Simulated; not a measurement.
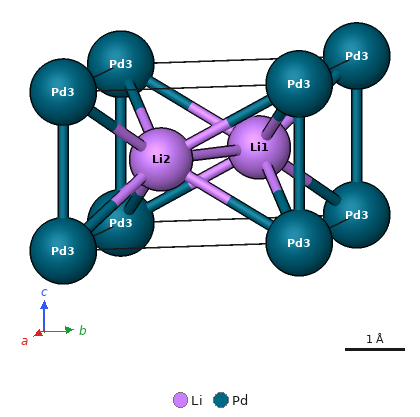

*The input geometry (ball-and-stick view of the cell of the calculation, seen slightly off an axis; atoms are numbered from 1 in the order of the input). An atom can appear more than once, as a periodic image.*

## Run report: Li$_{2}$Pd, geometry relaxation (part 1 of 2)

The run: geometry relaxation of Li$_{2}$Pd (P6/mmm, 3 atoms in the cell). Method and program: DFT r2SCAN, scalar-relativistic, plane waves, PAW, no spin polarisation.

The structure derives from an entry of the Crystallography Open Database. Figures and captions count atoms from 1; the log counts them from 0 in places.

### Input file
```yaml
crystal:
  lattice:
    - [4.2182862235, 0.0, 0.0]
    - [-2.1091431117, 3.65314303, 0.0]
    - [0.0, 0.0, 2.7396368853]
  atoms:
    - { symbol: Li, position: [0.3333333333, 0.6666666667, 0.5] }
    - { symbol: Li, position: [0.6666666667, 0.3333333333, 0.5] }
    - { symbol: Pd, position: [0.0, 0.0, 0.0] }
basis:
  ecutwfc: 500
  ecutrho_ratio: 4
kpoints:
  mp_grid: { grid: [10, 10, 12] }
hamiltonian:
  xc: r2scan
scf:
  occupations: { method: gaussian, width: 0.05 }
output:
  forces: true
  stress: true
  eigenvalues: true
relax:
  f_tol: 0.02
  max_steps: 40
  cell: { stress_tol: 0.2, fix: [volume] }
```

Command:
```bash
dft run input.yaml --threads 4 --pin off --max-ram 7168MiB --backend cpu --events-out ev --progress --plain --runs-dir out
```

### Output
```
Engine: dft, aarch64-unknown-linux-gnu
Pseudopotentials: kind: paw
Pseudopotential: Li, paw, valence charge 3, recommended cutoff 500 eV (meta_gga), Li.paw
Pseudopotential: Pd, paw, valence charge 18, recommended cutoff 500 eV (meta_gga), Pd.paw
Functional definition: r2SCAN
  parameter k0 = 0.174
  parameter k1 = 0.065
  parameter a1 = 4.9479
  exchange = r2scan_x(k0 = k0, k1 = k1, a1 = a1)
  correlation = r2scan_c
Crystal: 3 atoms, lattice volume = 42.218 Å³
Basis set: ecut = 500 eV, 1071 PW (Γ), exchange–correlation on 128×128×80 points (64 copies of the dense FFT grid, shifted against one another)
Bands: 16, of which v1, the nominal top of the filled ones, is band 12 counted from 1 (11 counted from 0)
Symmetry: 24 space group operations
Space group: P6/mmm (ITA 191), of the structure as read, at distance tolerance 3.5e-5 Å
k-points: 98 of 1200
Non-local potential: Li, projectors of the file, l = 0: 3, l = 1: 2, l = 2: 1
Non-local potential: Pd, projectors of the file, l = 0: 2, l = 1: 2, l = 2: 2, l = 3: 1
PAW form: soft (Blöchl's): semilocal exchange-correlation on the pseudo side does not see the compensation charge
PAW frozen core: Pd, regenerated for the run's functional (the file was generated under x = pbe(κ = 0.804, μ = 0.2195149727645171), c = pbe(β = 0.06672455060314922))
PAW one-centre angular grid: Li, 302 points (default); XC on 327 of its mesh's 2665 points in the sphere
PAW one-centre angular grid: Pd, 590 points (default); XC on 160 Gauss nodes
Initial density: superposition of atomic densities (neutral atoms: chi_scale 0, normalization atom), corrected by the library's trained network
Initial wavefunctions: pseudopotential atomic-orbital guess
Functional: x = r2scan, c = r2scan; τ floored in thin density (d = 2e-4 eV/Å³)
SCF iter   1: F=—  HF=-7396.984304 eV  |F-HF|=—  |Δ(HF+E_count)|=         —  Δρ=1.14e-2  dr2=6.50e-2  dr2_τ=1.50e-2  ethr=1.77e-3  ⟨swp⟩=5.5  Hψ=7408  notcnv=0
preconditioner: auto → none  [insulator: Δε(μ)=0.058 eV  Ē_g=7.963 eV  σ=0.050 eV  W_gap=0.51  n_scr=8 (ndim 8)  ℏωp=19.8 eV  f_vac=0.000  D(μ)=0.77/eV (n_scr^D=6)  ε∞_Penn≈7.2]
SCF iter   2: F=—  HF=-7397.046605 eV  |F-HF|=—  |Δ(HF+E_count)|=   6.23e-2  Δρ=1.46e-2  dr2=9.87e-2  dr2_τ=7.28e-3  ethr=2.71e-4  ⟨swp⟩=2.2  Hψ=3298  notcnv=0  defer=19
SCF iter   3: F=—  HF=-7397.029027 eV  |F-HF|=—  |Δ(HF+E_count)|=   1.76e-2  Δρ=3.60e-3  dr2=2.36e-3  dr2_τ=1.22e-4  ethr=2.71e-4  ⟨swp⟩=2.0  Hψ=2409  notcnv=0  defer=19
SCF iter   4: F=—  HF=-7397.028683 eV  |F-HF|=—  |Δ(HF+E_count)|=   3.44e-4  Δρ=8.07e-4  dr2=6.08e-4  dr2_τ=2.74e-5  ethr=9.82e-6  ⟨swp⟩=2.0  Hψ=3297  notcnv=0  defer=19
SCF iter   5: F=—  HF=-7397.028578 eV  |F-HF|=—  |Δ(HF+E_count)|=   1.04e-4  Δρ=3.42e-4  dr2=7.73e-5  dr2_τ=2.11e-6  ethr=2.53e-6  ⟨swp⟩=1.0  Hψ=1557  notcnv=0  defer=19
SCF iter   6: F=—  HF=-7397.028571 eV  |F-HF|=—  |Δ(HF+E_count)|=   7.31e-6  Δρ=4.53e-5  dr2=5.64e-7  dr2_τ=6.37e-8  ethr=3.22e-7  ⟨swp⟩=2.4  Hψ=2055  notcnv=0  defer=19
SCF iter   7: F=-7397.028571 eV  HF=-7397.028571 eV  |F-HF|=7.84e-10  |Δ(HF+E_count)|=   2.04e-7  Δρ=5.55e-6  dr2=2.66e-8  dr2_τ=8.16e-10  ethr=4.17e-10  ⟨swp⟩=5.8  Hψ=6732  notcnv=0
SCF 1 converged in 7 iterations: F = -7397.028571 eV  dr2 = 2.66e-8
  greatest PAW one-centre occupation: 1.003 electrons in one spin orbital (limit 2), on the Pd atom at site 2 (counted from 0), in its partial waves of l = 0
relax step   1: F+E_penalty+E_count = -7397.02857099 eV  Δ(F+E_penalty+E_count) = +0.000e0 eV  max|allowed force component| = 7.710e-19 eV/Å  Δτ_max = 0.0000 Å  P = -1.220 GPa  Ω = 42.218 Å³  fix = [volume]  reactions: volume -1.220 GPa  (7 SCF iters, dr2 threshold 1.00e-7 eV, accepted)
Basis set: ecut = 500 eV, 1095 PW (Γ), exchange–correlation on 128×128×80 points (64 copies of the dense FFT grid, shifted against one another)
Initial density: handed on by an earlier stage of this run
Initial wavefunctions: those handed on with the density
iter 1 solved again at ethr=3.95e-6 eV; its pass at ethr=3.10e-3 eV (dr2=9.49e-4 eV) is discarded
SCF iter   1: F=—  HF=-7397.024362 eV  |F-HF|=—  |Δ(HF+E_count)|=         —  Δρ=1.22e-3  dr2=6.38e-4  dr2_τ=5.16e-3  ethr=3.95e-6  ⟨swp⟩=1.5  Hψ=9204  notcnv=0
preconditioner: auto → none  [metal: Δε(μ)=0.049 eV  Ē_g=7.828 eV  σ=0.050 eV  W_gap=0.43  n_scr=8 (ndim 8)  ℏωp=19.8 eV  f_vac=0.000  D(μ)=1.16/eV (n_scr^D=6)]
SCF iter   2: F=—  HF=-7397.032825 eV  |F-HF|=—  |Δ(HF+E_count)|=   8.46e-3  Δρ=1.18e-3  dr2=6.30e-4  dr2_τ=4.65e-5  ethr=2.66e-6  ⟨swp⟩=2.0  Hψ=2878  notcnv=0
SCF iter   3: F=—  HF=-7397.032756 eV  |F-HF|=—  |Δ(HF+E_count)|=   6.89e-5  Δρ=6.23e-4  dr2=1.89e-4  dr2_τ=1.13e-5  ethr=2.63e-6  ⟨swp⟩=2.0  Hψ=2080  notcnv=0
SCF iter   4: F=—  HF=-7397.032748 eV  |F-HF|=—  |Δ(HF+E_count)|=   7.31e-6  Δρ=9.48e-5  dr2=4.60e-6  dr2_τ=8.80e-7  ethr=7.88e-7  ⟨swp⟩=2.3  Hψ=2004  notcnv=0
SCF iter   5: F=—  HF=-7397.032749 eV  |F-HF|=—  |Δ(HF+E_count)|=   1.24e-7  Δρ=5.04e-5  dr2=1.29e-6  dr2_τ=3.38e-8  ethr=1.92e-8  ⟨swp⟩=1.1  Hψ=1575  notcnv=0
SCF iter   6: F=-7397.032749 eV  HF=-7397.032749 eV  |F-HF|=2.72e-8  |Δ(HF+E_count)|=   4.43e-7  Δρ=1.50e-5  dr2=1.31e-7  dr2_τ=1.95e-9  ethr=1.25e-9  ⟨swp⟩=2.6  Hψ=5482  notcnv=0
SCF 2 converged in 6 iterations: F = -7397.032749 eV  dr2 = 1.31e-7
relax step   2: F+E_penalty+E_count = -7397.03274908 eV  Δ(F+E_penalty+E_count) = -4.178e-3 eV  max|allowed force component| = 3.469e-18 eV/Å  Δτ_max = 0.0000 Å  P = -0.960 GPa  Ω = 42.218 Å³  energy of the carried Pulay correction = -1.260e-5 eV  fix = [volume]  reactions: volume -0.960 GPa  (6 SCF iters, dr2 threshold 3.00e-7 eV, accepted)
iter 1 solved again at ethr=1.71e-6 eV; its pass at ethr=3.10e-3 eV (dr2=4.09e-4 eV) is discarded
SCF iter   1: F=—  HF=-7397.028023 eV  |F-HF|=—  |Δ(HF+E_count)|=         —  Δρ=8.93e-4  dr2=2.83e-4  dr2_τ=3.32e-3  ethr=1.71e-6  ⟨swp⟩=1.9  Hψ=9341  notcnv=0
preconditioner: auto → none  [metal: Δε(μ)=0.016 eV  Ē_g=7.853 eV  σ=0.050 eV  W_gap=0.18  n_scr=8 (ndim 8)  ℏωp=19.8 eV  f_vac=0.000  D(μ)=1.12/eV (n_scr^D=6)]
SCF iter   2: F=—  HF=-7397.033316 eV  |F-HF|=—  |Δ(HF+E_count)|=   5.29e-3  Δρ=8.06e-4  dr2=2.78e-4  dr2_τ=1.90e-5  ethr=1.18e-6  ⟨swp⟩=2.1  Hψ=2754  notcnv=0
SCF iter   3: F=—  HF=-7397.033291 eV  |F-HF|=—  |Δ(HF+E_count)|=   2.55e-5  Δρ=4.64e-4  dr2=1.06e-4  dr2_τ=6.33e-6  ethr=1.16e-6  ⟨swp⟩=2.0  Hψ=2081  notcnv=0
SCF iter   4: F=—  HF=-7397.033285 eV  |F-HF|=—  |Δ(HF+E_count)|=   6.14e-6  Δρ=9.72e-5  dr2=5.62e-6  dr2_τ=7.41e-7  ethr=4.42e-7  ⟨swp⟩=2.3  Hψ=1993  notcnv=0
SCF iter   5: F=—  HF=-7397.033284 eV  |F-HF|=—  |Δ(HF+E_count)|=   3.89e-7  Δρ=5.84e-5  dr2=1.90e-6  dr2_τ=3.22e-8  ethr=2.34e-8  ⟨swp⟩=1.0  Hψ=1571  notcnv=0
SCF iter   6: F=-7397.033284 eV  HF=-7397.033284 eV  |F-HF|=5.40e-8  |Δ(HF+E_count)|=   1.35e-7  Δρ=1.97e-5  dr2=2.48e-7  dr2_τ=3.13e-9  ethr=1.25e-9  ⟨swp⟩=3.1  Hψ=5266  notcnv=0
the search or the solves at the SCF's close seem to have found levels that the self-consistency loop had missed (the run counts 1). By its estimate they hold under 1e-12 electrons; where the run keeps them, the occupations were computed again with them
SCF 3 converged in 6 iterations: F = -7397.033284 eV  dr2 = 2.48e-7
relax step   3: F+E_penalty+E_count = -7397.03328432 eV  Δ(F+E_penalty+E_count) = -5.352e-4 eV  max|allowed force component| = 1.696e-17 eV/Å  Δτ_max = 0.0000 Å  P = -0.731 GPa  Ω = 42.218 Å³  energy of the carried Pulay correction = -2.256e-5 eV  fix = [volume]  reactions: volume -0.731 GPa  (6 SCF iters, dr2 threshold 3.00e-7 eV, accepted)
iter 1 solved again at ethr=3.97e-7 eV; its pass at ethr=3.10e-3 eV (dr2=9.53e-5 eV) is discarded
SCF iter   1: F=—  HF=-7397.032902 eV  |F-HF|=—  |Δ(HF+E_count)|=         —  Δρ=3.11e-4  dr2=3.75e-5  dr2_τ=3.31e-4  ethr=3.97e-7  ⟨swp⟩=2.0  Hψ=8908  notcnv=0
preconditioner: auto → none  [metal: Δε(μ)=0.021 eV  Ē_g=7.866 eV  σ=0.050 eV  W_gap=0.24  n_scr=8 (ndim 8)  ℏωp=19.8 eV  f_vac=0.000  D(μ)=1.08/eV (n_scr^D=6)]
SCF iter   2: F=—  HF=-7397.033443 eV  |F-HF|=—  |Δ(HF+E_count)|=   5.40e-4  Δρ=2.96e-4  dr2=3.85e-5  dr2_τ=2.64e-6  ethr=1.56e-7  ⟨swp⟩=2.0  Hψ=2751  notcnv=0
SCF iter   3: F=—  HF=-7397.033438 eV  |F-HF|=—  |Δ(HF+E_count)|=   4.35e-6  Δρ=1.60e-4  dr2=1.34e-5  dr2_τ=7.68e-7  ethr=1.56e-7  ⟨swp⟩=2.0  Hψ=2078  notcnv=0
SCF iter   4: F=—  HF=-7397.033437 eV  |F-HF|=—  |Δ(HF+E_count)|=   1.38e-6  Δρ=2.76e-5  dr2=2.64e-7  dr2_τ=5.63e-8  ethr=5.57e-8  ⟨swp⟩=2.2  Hψ=1975  notcnv=0
SCF iter   5: F=-7397.033437 eV  HF=-7397.033437 eV  |F-HF|=5.19e-10  |Δ(HF+E_count)|=   8.27e-9  Δρ=1.50e-5  dr2=9.05e-8  dr2_τ=2.79e-9  ethr=6.62e-10  ⟨swp⟩=4.5  Hψ=5506  notcnv=0
SCF 4 converged in 5 iterations: F = -7397.033437 eV  dr2 = 9.05e-8
relax step   4: F+E_penalty+E_count = -7397.03343688 eV  Δ(F+E_penalty+E_count) = -1.526e-4 eV  max|allowed force component| = 1.272e-17 eV/Å  Δτ_max = 0.0000 Å  P = -0.805 GPa  Ω = 42.218 Å³  energy of the carried Pulay correction = -1.943e-5 eV  fix = [volume]  reactions: volume -0.805 GPa  (5 SCF iters, dr2 threshold 1.59e-7 eV, accepted)
Initial wavefunctions: pseudopotential atomic-orbital guess (no wavefunctions were taken with the density)
iter 1 solved again at ethr=2.08e-8 eV; its pass at ethr=3.10e-3 eV (dr2=4.98e-6 eV) is discarded
SCF iter   1: F=—  HF=-7397.033420 eV  |F-HF|=—  |Δ(HF+E_count)|=         —  Δρ=1.04e-4  dr2=3.17e-7  dr2_τ=1.70e-6  ethr=2.08e-8  ⟨swp⟩=3.3  Hψ=11335  notcnv=0
preconditioner: auto → none  [metal: Δε(μ)=0.025 eV  Ē_g=7.862 eV  σ=0.050 eV  W_gap=0.28  n_scr=8 (ndim 8)  ℏωp=19.8 eV  f_vac=0.000  D(μ)=1.07/eV (n_scr^D=6)]
SCF iter   2: F=—  HF=-7397.033467 eV  |F-HF|=—  |Δ(HF+E_count)|=   4.63e-5  Δρ=5.22e-5  dr2=1.27e-7  dr2_τ=2.83e-7  ethr=1.32e-9  ⟨swp⟩=2.0  Hψ=2374  notcnv=0
SCF iter   3: F=—  HF=-7397.033481 eV  |F-HF|=—  |Δ(HF+E_count)|=   1.45e-5  Δρ=2.92e-5  dr2=2.28e-7  dr2_τ=6.73e-8  ethr=5.30e-10  ⟨swp⟩=2.0  Hψ=2567  notcnv=0
SCF iter   4: F=—  HF=-7397.033484 eV  |F-HF|=—  |Δ(HF+E_count)|=   2.89e-6  Δρ=8.34e-6  dr2=2.34e-9  dr2_τ=7.08e-9  ethr=5.30e-10  ⟨swp⟩=2.0  Hψ=2156  notcnv=0
SCF iter   5: F=-7397.033484 eV  HF=-7397.033484 eV  |F-HF|=8.88e-10  |Δ(HF+E_count)|=   4.36e-7  Δρ=6.73e-7  dr2=9.73e-11  dr2_τ=3.36e-11  ethr=2.00e-12  ⟨swp⟩=6.0  Hψ=7270  notcnv=0
SCF 5 converged in 5 iterations: F = -7397.033484 eV  dr2 = 9.73e-11
relax step   5: F+E_penalty+E_count = -7397.03348438 eV  Δ(F+E_penalty+E_count) = -4.750e-5 eV  max|allowed force component| = 1.099e-17 eV/Å  Δτ_max = 0.0000 Å  P = -0.805 GPa  Ω = 42.218 Å³  fix = [volume]  reactions: volume -0.805 GPa  stress off target by 3.79e-3 GPa on what of the cell is left free  SCF on the basis re-selected at this cell (its energy is not comparable with the rows above)  (5 SCF iters)
```

Timing: the r2SCAN fixed-volume relaxation behind this (3 atoms in its input) took 10 s of wall time on 4 threads of Arm Neoverse V2, with a peak memory of 0.49 GiB. The host was shared with other jobs. The program was a development build.
